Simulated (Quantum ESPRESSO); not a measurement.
# InAs (F-43m): converging a phonon run, part 2 of 3

Wanted: convergence of the phonon frequencies of InAs (F-43m).

Quantum ESPRESSO 7.5; DFT LDA, scalar-relativistic, plane waves, GBRV ultrasoft pseudopotentials.

So far. Step 5 (Zone-centre response): The acoustic modes at Γ come out as far as 5.9 cm⁻¹ from zero, where they should vanish, a small numerical error. The relaxed cell has a = 6.021 Å (conventional setting).

The database entry behind the starting cell differs from later determinations by our own check (about 0.4 % short), so it need not match the best structure at ambient conditions.

## (6) Modes with the sum rule

A rigid shift of the crystal must cost nothing, but grids and finite bases break this; the acoustic sum rule is imposed before the matrix is diagonalised again.

Contents of dynmat.in:

```
 &input
    fildyn='g.dyn',
    asr='simple',
    fileig='dynmat.eig',
 /
```

Started as:

```sh
$ dynmat.x -in dynmat.in > dynmat.out
```

Log:

```text
[banner, memory and clock lines left out]
Program DYNMAT v.7.5

     Reading Dynamical Matrix from file g.dyn
     ...Force constants read
     ...epsilon and Z* not read (not found on file)
     A direction for q was not specified:TO-LO splitting will be absent

     Polarizability (A^3 units)
     multiply by 1.000000 for Clausius-Mossotti correction
         0.000000    0.000000    0.000000
         0.000000    0.000000    0.000000
         0.000000    0.000000    0.000000

     IR activities are in (D/A)^2/amu units

# mode   [cm-1]    [THz]      IR
    1      0.00    0.0000    0.0000
    2      0.00    0.0000    0.0000
    3      0.00    0.0000    0.0000
    4    217.39    6.5172    0.0000
    5    217.39    6.5172    0.0000
    6    217.39    6.5172    0.0000
```

The job ended after 0.45 s (1 thread of Arm Neoverse V2, shared host).

This step gave:

| Quantity | Value |
| --- | --- |
| highest optical zone-centre mode (no LO-TO term) | 217.4 cm⁻¹ |
| lowest optical zone-centre mode | 217.4 cm⁻¹ |

Unit eigenvectors of the mass-weighted matrix after the sum rule; no LO-TO term. The modes at Γ (shares of kinetic energy by element, %):

```csv
mode,frequency (cm⁻¹),symmetry,In %,As %
1,0.0,acoustic,61,39
2,0.0,acoustic,61,39
3,0.0,acoustic,61,39
4,217.4,T2,39,61
5,217.4,T2,39,61
6,217.4,T2,39,61
```

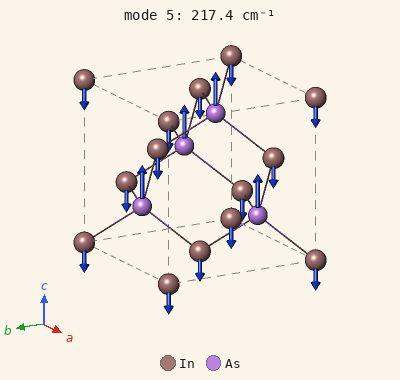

Displacement patterns of mode 5 at Γ; arrows are exaggerated. Bonds to atoms that aren't drawn are left out. Some periodic images of atoms are drawn too.

The rule moves no optical mode by more than 0.2 cm⁻¹.

## (7) Self-consistent run for the response, k mesh 4×4×4

The response is a sum over the zone, so the k mesh is scanned at a fixed cell.

Contents of scf.in:

```
 &control
    calculation='scf',
    prefix='x',
    outdir='./tmp',
    pseudo_dir='./pseudo',
    tprnfor=.true.,
    tstress=.true.,
 /
 &system
    ibrav=2,
    celldm(1)=11.37769479,
    nat=2,
    ntyp=2,
    ecutwfc=50.0,
    ecutrho=400.0,
    occupations='smearing',
    smearing='mv',
    degauss=0.02,
 /
 &electrons
    conv_thr=1.0d-12,
    mixing_beta=0.7,
    electron_maxstep=100,
 /
ATOMIC_SPECIES
 In    114.8180  In.upf
 As     74.9216  As.upf
ATOMIC_POSITIONS crystal
 In     0.000000000   0.000000000   0.000000000
 As     0.250000000   0.250000000   0.250000000
K_POINTS automatic
 4 4 4 0 0 0
```

Started as:

```sh
$ OMP_NUM_THREADS=1 mpirun -n 8 pw.x -nk 8 -in scf.in > scf.out
```

Log:

```text
[banners, grids, parts of the stress and lines that vanish by symmetry left out]
[banner, memory and clock lines left out]
Program PWSCF v.7.5

[...]
kinetic-energy cutoff     =      50.0000  Ry
     charge density cutoff     =     400.0000  Ry
     scf convergence threshold =      1.0E-12
[...]
Exchange-correlation= SLA  PZ   NOGX NOGC
                           (   1   1   0   0   0   0   0)
[...]
24 Sym. Ops. (no inversion) found
[...]
number of k points=     8  Marzari-Vanderbilt smearing, width (Ry)=  0.0200
[...]
End of self-consistent calculation
[...]
the Fermi energy is     6.5942 ev
!    total energy              =    -172.94021524 Ry
[...]
convergence has been achieved in  11 iterations
[...]
atom    1 type  1   force =     0.00000000    0.00000000    0.00000000
     atom    2 type  2   force =     0.00000000    0.00000000    0.00000000
     Total force =     0.000000     Total SCF correction =     0.000000
[...]
total   stress  (Ry/bohr**3)                   (kbar)     P=        7.95
[...]
XML data file, charge density, pseudopotentials, collected wavefunctions
```

Elapsed: 2.8 s, on 8 MPI ranks; 21 s of CPU time.

## (8) Linear response at Γ, k mesh 4×4×4

It starts from a fresh copy of the ground state of step 7.

Contents of ph.in:

```
phonons
 &inputph
    prefix='x',
    outdir='./tmp',
    fildyn='s.dyn',
    tr2_ph=1.0d-18,
    alpha_mix(1)=0.4,
    nmix_ph=8,
 /
0.000000000000 0.000000000000 0.000000000000
```

Started as:

```sh
$ OMP_NUM_THREADS=1 mpirun -n 8 ph.x -nk 8 -in ph.in > ph.out
```

Log:

```text
[banners, grids, parts of the stress and lines that vanish by symmetry left out]
[banner, memory and clock lines left out]
Program PHONON v.7.5

[...]
Exchange-correlation= PZ
                           (   1   1   0   0   0   0   0)
[...]
kinetic-energy cut-off    =      50.0000  Ry
     charge density cut-off    =     400.0000  Ry
     convergence threshold     =      1.0E-18
[...]
Exchange-correlation= PZ
                           (   1   1   0   0   0   0   0)
[...]
q = (   0.0000000   0.0000000   0.0000000 )
     25 Sym.Ops. (with q -> -q+G )
     G cutoff = 1311.6224  (  49757 G-vectors)     FFT grid: ( 54, 54, 54)
     G cutoff =  655.8112  (  17477 G-vectors)  smooth grid: ( 40, 40, 40)
     number of k points=     8  Marzari-Vanderbilt smearing, width (Ry)=  0.0200
[...]
Mode symmetry, T_d (-43m)  point group:
[...]
Representation #   1 modes #   1   2   3
[...]
End of self-consistent calculation
     Convergence has been achieved
     Representation #   2 modes #   4   5   6
[...]
End of self-consistent calculation
     Convergence has been achieved
[...]
q = (    0.000000000   0.000000000   0.000000000 )
[...]
freq (    1) =      -0.177271 [THz] =      -5.913136 [cm-1]
     freq (    2) =      -0.177271 [THz] =      -5.913136 [cm-1]
     freq (    3) =      -0.177271 [THz] =      -5.913136 [cm-1]
     freq (    4) =       6.378667 [THz] =     212.769430 [cm-1]
     freq (    5) =       6.378667 [THz] =     212.769430 [cm-1]
     freq (    6) =       6.378667 [THz] =     212.769430 [cm-1]
[...]
Mode symmetry, T_d (-43m)  point group:
     freq (   1-   3) =         -5.9  [cm-1]   --> T_2  G_15 P_4   I+R
     freq (   4-   6) =        212.8  [cm-1]   --> T_2  G_15 P_4   I+R
```

Elapsed: 36 s, on 8 MPI ranks.

## (9) Self-consistent run for the response, k mesh 6×6×6

scf.in, as its differences from that of step 7:

```diff
@@ -31,2 +31,2 @@
 K_POINTS automatic
- 4 4 4 0 0 0
+ 6 6 6 0 0 0
```

Started as:

```sh
$ OMP_NUM_THREADS=1 mpirun -n 8 pw.x -nk 8 -in scf.in > scf.out
```

Log:

```text
[banners, grids, parts of the stress and lines that vanish by symmetry left out]
[banner, memory and clock lines left out]
Program PWSCF v.7.5

[...]
kinetic-energy cutoff     =      50.0000  Ry
     charge density cutoff     =     400.0000  Ry
     scf convergence threshold =      1.0E-12
[...]
Exchange-correlation= SLA  PZ   NOGX NOGC
                           (   1   1   0   0   0   0   0)
[...]
24 Sym. Ops. (no inversion) found
[...]
number of k points=    16  Marzari-Vanderbilt smearing, width (Ry)=  0.0200
[...]
End of self-consistent calculation
[...]
the Fermi energy is     6.4198 ev
!    total energy              =    -172.94918242 Ry
[...]
convergence has been achieved in  11 iterations
[...]
atom    1 type  1   force =    -0.00000000    0.00000000   -0.00000000
     atom    2 type  2   force =     0.00000000   -0.00000000    0.00000000
     Total force =     0.000000     Total SCF correction =     0.000000
[...]
total   stress  (Ry/bohr**3)                   (kbar)     P=        2.75
[...]
XML data file, charge density, pseudopotentials, collected wavefunctions
```

It took 3.4 s on 8 MPI ranks.

## (10) Zone-centre response, k mesh 6×6×6

It starts from a fresh copy of the ground state of step 9.

ph.in is that of step 8.

Started as:

```sh
$ OMP_NUM_THREADS=1 mpirun -n 8 ph.x -nk 8 -in ph.in > ph.out
```

Log:

```text
[banners, grids, parts of the stress and lines that vanish by symmetry left out]
[banner, memory and clock lines left out]
Program PHONON v.7.5

[...]
Exchange-correlation= PZ
                           (   1   1   0   0   0   0   0)
[...]
kinetic-energy cut-off    =      50.0000  Ry
     charge density cut-off    =     400.0000  Ry
     convergence threshold     =      1.0E-18
[...]
Exchange-correlation= PZ
                           (   1   1   0   0   0   0   0)
[...]
q = (   0.0000000   0.0000000   0.0000000 )
     25 Sym.Ops. (with q -> -q+G )
     G cutoff = 1311.6224  (  49757 G-vectors)     FFT grid: ( 54, 54, 54)
     G cutoff =  655.8112  (  17477 G-vectors)  smooth grid: ( 40, 40, 40)
     number of k points=    16  Marzari-Vanderbilt smearing, width (Ry)=  0.0200
[...]
Mode symmetry, T_d (-43m)  point group:
[...]
Representation #   1 modes #   1   2   3
[...]
End of self-consistent calculation
     Convergence has been achieved
     Representation #   2 modes #   4   5   6
[...]
End of self-consistent calculation
     Convergence has been achieved
[...]
q = (    0.000000000   0.000000000   0.000000000 )
[...]
freq (    1) =      -0.179148 [THz] =      -5.975743 [cm-1]
     freq (    2) =      -0.179148 [THz] =      -5.975743 [cm-1]
     freq (    3) =      -0.179148 [THz] =      -5.975743 [cm-1]
     freq (    4) =       6.325826 [THz] =     211.006848 [cm-1]
     freq (    5) =       6.325826 [THz] =     211.006848 [cm-1]
     freq (    6) =       6.325826 [THz] =     211.006848 [cm-1]
[...]
Mode symmetry, T_d (-43m)  point group:
     freq (   1-   3) =         -6.0  [cm-1]   --> T_2  G_15 P_4   I+R
     freq (   4-   6) =        211.0  [cm-1]   --> T_2  G_15 P_4   I+R
```

The job ended after 45 s (8 MPI ranks; 5.9 min of CPU time).

## (11) Self-consistent run for the response, k mesh 8×8×8

scf.in, as its differences from that of step 9:

```diff
@@ -31,2 +31,2 @@
 K_POINTS automatic
- 6 6 6 0 0 0
+ 8 8 8 0 0 0
```

Started as:

```sh
$ OMP_NUM_THREADS=1 mpirun -n 8 pw.x -nk 8 -in scf.in > scf.out
```

Log:

```text
[banners, grids, parts of the stress and lines that vanish by symmetry left out]
[banner, memory and clock lines left out]
Program PWSCF v.7.5

[...]
kinetic-energy cutoff     =      50.0000  Ry
     charge density cutoff     =     400.0000  Ry
     scf convergence threshold =      1.0E-12
[...]
Exchange-correlation= SLA  PZ   NOGX NOGC
                           (   1   1   0   0   0   0   0)
[...]
24 Sym. Ops. (no inversion) found
[...]
number of k points=    29  Marzari-Vanderbilt smearing, width (Ry)=  0.0200
[...]
End of self-consistent calculation
[...]
the Fermi energy is     6.5027 ev
!    total energy              =    -172.95048161 Ry
[...]
convergence has been achieved in  11 iterations
[...]
atom    1 type  1   force =     0.00000000    0.00000000    0.00000000
     atom    2 type  2   force =     0.00000000    0.00000000    0.00000000
     Total force =     0.000000     Total SCF correction =     0.000000
[...]
total   stress  (Ry/bohr**3)                   (kbar)     P=        2.24
[...]
XML data file, charge density, pseudopotentials, collected wavefunctions
```

It took 4.6 s on 8 MPI ranks.

## (12) Linear response at Γ, k mesh 8×8×8

It starts from a fresh copy of the ground state of step 11.

ph.in is that of step 10.

Started as:

```sh
$ OMP_NUM_THREADS=1 mpirun -n 8 ph.x -nk 8 -in ph.in > ph.out
```

Log:

```text
[banners, grids, parts of the stress and lines that vanish by symmetry left out]
[banner, memory and clock lines left out]
Program PHONON v.7.5

[...]
Exchange-correlation= PZ
                           (   1   1   0   0   0   0   0)
[...]
kinetic-energy cut-off    =      50.0000  Ry
     charge density cut-off    =     400.0000  Ry
     convergence threshold     =      1.0E-18
[...]
Exchange-correlation= PZ
                           (   1   1   0   0   0   0   0)
[...]
q = (   0.0000000   0.0000000   0.0000000 )
     25 Sym.Ops. (with q -> -q+G )
     G cutoff = 1311.6224  (  49757 G-vectors)     FFT grid: ( 54, 54, 54)
     G cutoff =  655.8112  (  17477 G-vectors)  smooth grid: ( 40, 40, 40)
     number of k points=    29  Marzari-Vanderbilt smearing, width (Ry)=  0.0200
[...]
Mode symmetry, T_d (-43m)  point group:
[...]
Representation #   1 modes #   1   2   3
[...]
End of self-consistent calculation
     Convergence has been achieved
     Representation #   2 modes #   4   5   6
[...]
End of self-consistent calculation
     Convergence has been achieved
[...]
q = (    0.000000000   0.000000000   0.000000000 )
[...]
freq (    1) =      -0.178206 [THz] =      -5.944327 [cm-1]
     freq (    2) =      -0.178206 [THz] =      -5.944327 [cm-1]
     freq (    3) =      -0.178206 [THz] =      -5.944327 [cm-1]
     freq (    4) =       6.382896 [THz] =     212.910507 [cm-1]
     freq (    5) =       6.382896 [THz] =     212.910507 [cm-1]
     freq (    6) =       6.382896 [THz] =     212.910507 [cm-1]
[...]
Mode symmetry, T_d (-43m)  point group:
     freq (   1-   3) =         -5.9  [cm-1]   --> T_2  G_15 P_4   I+R
     freq (   4-   6) =        212.9  [cm-1]   --> T_2  G_15 P_4   I+R
```

Run time: 63 s. Hardware: 8 MPI ranks.

## (13) Linear response at Γ, k mesh 10×10×10

It starts from a fresh copy of the ground state of step 4.

ph.in is that of step 12.

Log:

```text
[banners, grids, parts of the stress and lines that vanish by symmetry left out]
[banner, memory and clock lines left out]
Program PHONON v.7.5

[...]
Exchange-correlation= PZ
                           (   1   1   0   0   0   0   0)
[...]
kinetic-energy cut-off    =      50.0000  Ry
     charge density cut-off    =     400.0000  Ry
     convergence threshold     =      1.0E-18
[...]
Exchange-correlation= PZ
                           (   1   1   0   0   0   0   0)
[...]
q = (   0.0000000   0.0000000   0.0000000 )
     25 Sym.Ops. (with q -> -q+G )
     G cutoff = 1311.6224  (  49757 G-vectors)     FFT grid: ( 54, 54, 54)
     G cutoff =  655.8112  (  17477 G-vectors)  smooth grid: ( 40, 40, 40)
     number of k points=    47  Marzari-Vanderbilt smearing, width (Ry)=  0.0200
[...]
Mode symmetry, T_d (-43m)  point group:
[...]
Representation #   1 modes #   1   2   3
[...]
End of self-consistent calculation
     Convergence has been achieved
     Representation #   2 modes #   4   5   6
[...]
End of self-consistent calculation
     Convergence has been achieved
[...]
q = (    0.000000000   0.000000000   0.000000000 )
[...]
freq (    1) =      -0.177416 [THz] =      -5.917956 [cm-1]
     freq (    2) =      -0.177416 [THz] =      -5.917956 [cm-1]
     freq (    3) =      -0.177416 [THz] =      -5.917956 [cm-1]
     freq (    4) =       6.514200 [THz] =     217.290323 [cm-1]
     freq (    5) =       6.514200 [THz] =     217.290323 [cm-1]
     freq (    6) =       6.514200 [THz] =     217.290323 [cm-1]
[...]
Mode symmetry, T_d (-43m)  point group:
     freq (   1-   3) =         -5.9  [cm-1]   --> T_2  G_15 P_4   I+R
     freq (   4-   6) =        217.3  [cm-1]   --> T_2  G_15 P_4   I+R
```

The job ended after 80 s (8 MPI ranks; 11 min of CPU time).

The highest optical mode lies at 217.3 cm⁻¹, +4.4 from the run before.

## (14) Self-consistent run for the response, k mesh 12×12×12

scf.in, as its differences from that of step 11:

```diff
@@ -31,2 +31,2 @@
 K_POINTS automatic
- 8 8 8 0 0 0
+ 12 12 12 0 0 0
```

Started as:

```sh
$ OMP_NUM_THREADS=1 mpirun -n 8 pw.x -nk 8 -in scf.in > scf.out
```

Log:

```text
[banners, grids, parts of the stress and lines that vanish by symmetry left out]
[banner, memory and clock lines left out]
Program PWSCF v.7.5

[...]
kinetic-energy cutoff     =      50.0000  Ry
     charge density cutoff     =     400.0000  Ry
     scf convergence threshold =      1.0E-12
[...]
Exchange-correlation= SLA  PZ   NOGX NOGC
                           (   1   1   0   0   0   0   0)
[...]
24 Sym. Ops. (no inversion) found
[...]
number of k points=    72  Marzari-Vanderbilt smearing, width (Ry)=  0.0200
[...]
End of self-consistent calculation
[...]
the Fermi energy is     6.9939 ev
[...]
!    total energy              =    -172.94943679 Ry
[...]
convergence has been achieved in  11 iterations
[...]
atom    1 type  1   force =     0.00000000    0.00000000    0.00000000
     atom    2 type  2   force =     0.00000000    0.00000000    0.00000000
     Total force =     0.000000     Total SCF correction =     0.000000
[...]
total   stress  (Ry/bohr**3)                   (kbar)     P=        3.30
[...]
XML data file, charge density, pseudopotentials, collected wavefunctions
```

Run time: 8.1 s. Hardware: 8 MPI ranks; 64 s of CPU time.

## (15) Linear response at Γ, k mesh 12×12×12

It starts from a fresh copy of the ground state of step 14.

ph.in is that of step 13.

Started as:

```sh
$ OMP_NUM_THREADS=1 mpirun -n 8 ph.x -nk 8 -in ph.in > ph.out
```

Log:

```text
[banners, grids, parts of the stress and lines that vanish by symmetry left out]
[banner, memory and clock lines left out]
Program PHONON v.7.5

[...]
Exchange-correlation= PZ
                           (   1   1   0   0   0   0   0)
[...]
kinetic-energy cut-off    =      50.0000  Ry
     charge density cut-off    =     400.0000  Ry
     convergence threshold     =      1.0E-18
[...]
Exchange-correlation= PZ
                           (   1   1   0   0   0   0   0)
[...]
q = (   0.0000000   0.0000000   0.0000000 )
     25 Sym.Ops. (with q -> -q+G )
     G cutoff = 1311.6224  (  49757 G-vectors)     FFT grid: ( 54, 54, 54)
     G cutoff =  655.8112  (  17477 G-vectors)  smooth grid: ( 40, 40, 40)
     number of k points=    72  Marzari-Vanderbilt smearing, width (Ry)=  0.0200
[...]
Mode symmetry, T_d (-43m)  point group:
[...]
Representation #   1 modes #   1   2   3
[...]
End of self-consistent calculation
     Convergence has been achieved
     Representation #   2 modes #   4   5   6
[...]
End of self-consistent calculation
     Convergence has been achieved
[...]
q = (    0.000000000   0.000000000   0.000000000 )
[...]
freq (    1) =      -0.177723 [THz] =      -5.928215 [cm-1]
     freq (    2) =      -0.177723 [THz] =      -5.928215 [cm-1]
     freq (    3) =      -0.177723 [THz] =      -5.928215 [cm-1]
     freq (    4) =       6.513448 [THz] =     217.265239 [cm-1]
     freq (    5) =       6.513448 [THz] =     217.265239 [cm-1]
     freq (    6) =       6.513448 [THz] =     217.265239 [cm-1]
[...]
Mode symmetry, T_d (-43m)  point group:
     freq (   1-   3) =         -5.9  [cm-1]   --> T_2  G_15 P_4   I+R
     freq (   4-   6) =        217.3  [cm-1]   --> T_2  G_15 P_4   I+R
```

Wall time 1.7 min (8 MPI ranks).

The highest optical mode lies at 217.3 cm⁻¹, -0.0 from the run before.

## (16) Self-consistent run for the response, k mesh 14×14×14

scf.in, as its differences from that of step 14:

```diff
@@ -31,2 +31,2 @@
 K_POINTS automatic
- 12 12 12 0 0 0
+ 14 14 14 0 0 0
```

Started as:

```sh
$ OMP_NUM_THREADS=1 mpirun -n 8 pw.x -nk 8 -in scf.in > scf.out
```

Log:

```text
[banners, grids, parts of the stress and lines that vanish by symmetry left out]
[banner, memory and clock lines left out]
Program PWSCF v.7.5

[...]
kinetic-energy cutoff     =      50.0000  Ry
     charge density cutoff     =     400.0000  Ry
     scf convergence threshold =      1.0E-12
[...]
Exchange-correlation= SLA  PZ   NOGX NOGC
                           (   1   1   0   0   0   0   0)
[...]
24 Sym. Ops. (no inversion) found
[...]
number of k points=   104  Marzari-Vanderbilt smearing, width (Ry)=  0.0200
[...]
End of self-consistent calculation
[...]
the Fermi energy is     6.9771 ev
[...]
!    total energy              =    -172.94952345 Ry
[...]
convergence has been achieved in  11 iterations
[...]
atom    1 type  1   force =     0.00000000    0.00000000    0.00000000
     atom    2 type  2   force =     0.00000000    0.00000000    0.00000000
     Total force =     0.000000     Total SCF correction =     0.000000
[...]
total   stress  (Ry/bohr**3)                   (kbar)     P=        3.24
[...]
XML data file, charge density, pseudopotentials, collected wavefunctions
```

Elapsed: 10 s, on 8 MPI ranks; 83 s of CPU time.

## (17) Linear response at Γ, k mesh 14×14×14

It starts from a fresh copy of the ground state of step 16.

ph.in is that of step 15.

Started as:

```sh
$ OMP_NUM_THREADS=1 mpirun -n 8 ph.x -nk 8 -in ph.in > ph.out
```

Log:

```text
[banners, grids, parts of the stress and lines that vanish by symmetry left out]
[banner, memory and clock lines left out]
Program PHONON v.7.5

[...]
Exchange-correlation= PZ
                           (   1   1   0   0   0   0   0)
[...]
kinetic-energy cut-off    =      50.0000  Ry
     charge density cut-off    =     400.0000  Ry
     convergence threshold     =      1.0E-18
[...]
Exchange-correlation= PZ
                           (   1   1   0   0   0   0   0)
[...]
q = (   0.0000000   0.0000000   0.0000000 )
     25 Sym.Ops. (with q -> -q+G )
     G cutoff = 1311.6224  (  49757 G-vectors)     FFT grid: ( 54, 54, 54)
     G cutoff =  655.8112  (  17477 G-vectors)  smooth grid: ( 40, 40, 40)
     number of k points=   104  Marzari-Vanderbilt smearing, width (Ry)=  0.0200
[...]
Mode symmetry, T_d (-43m)  point group:
[...]
Representation #   1 modes #   1   2   3
[...]
End of self-consistent calculation
     Convergence has been achieved
     Representation #   2 modes #   4   5   6
[...]
End of self-consistent calculation
     Convergence has been achieved
[...]
q = (    0.000000000   0.000000000   0.000000000 )
[...]
freq (    1) =      -0.178371 [THz] =      -5.949801 [cm-1]
     freq (    2) =      -0.178371 [THz] =      -5.949801 [cm-1]
     freq (    3) =      -0.178371 [THz] =      -5.949801 [cm-1]
     freq (    4) =       6.512969 [THz] =     217.249269 [cm-1]
     freq (    5) =       6.512969 [THz] =     217.249269 [cm-1]
     freq (    6) =       6.512969 [THz] =     217.249269 [cm-1]
[...]
Mode symmetry, T_d (-43m)  point group:
     freq (   1-   3) =         -5.9  [cm-1]   --> T_2  G_15 P_4   I+R
     freq (   4-   6) =        217.2  [cm-1]   --> T_2  G_15 P_4   I+R
```

Run time: 2.3 min. Hardware: 8 MPI ranks; 19 min of CPU time.

The highest optical mode lies at 217.2 cm⁻¹, -0.0 from the run before.

(Part 2 of 3 ends here.)

[Host names and launcher messages were left out of these logs when they were recorded.]

[Logs are printed without paths, hosts, clocks, repeated set-up lines and the standing remarks that a program may print on its own settings, such as how far it seeks lower states.]

[Hosts, paths, dates, database ids (printed as entryN), source tags and the programs' standing remarks are cut or masked in the printed files.]
